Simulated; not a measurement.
# Relaxation around S on the O site in SnO₂

S on the O site in SnO₂, a crystal with space group P4₂/mnm: neutral, in a supercell of 72 atoms. The atoms were relaxed with r²SCAN.

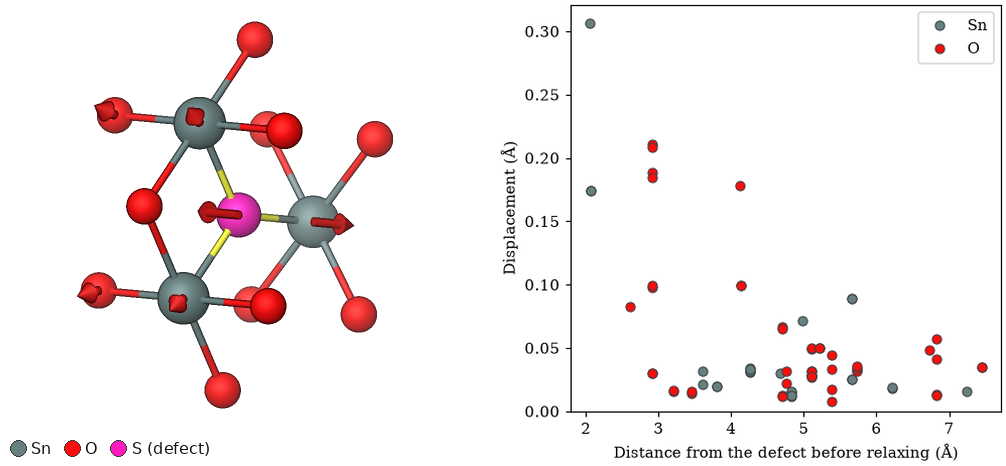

Left: the surroundings of the defect before relaxing, with arrows 3 times as long as the displacements. Right: how far each other atom moves.

The nearest neighbours of the S atom are three Sn. Their distance from it grows from 2.06 to 2.33 Å on average. S itself leaves the site's centre by 0.44 Å. The largest displacement of another atom is 0.31 Å; beyond 4.8 Å, half the shortest distance between a defect and its periodic image, no atom moves by more than 0.09 Å.

Run time: 3 min on 4 threads of Arm Neoverse V2, shared host (relaxation of atoms, r2SCAN, Sn24SO47, 72 atoms, k-mesh 1×1×1, cutoff 500 eV).
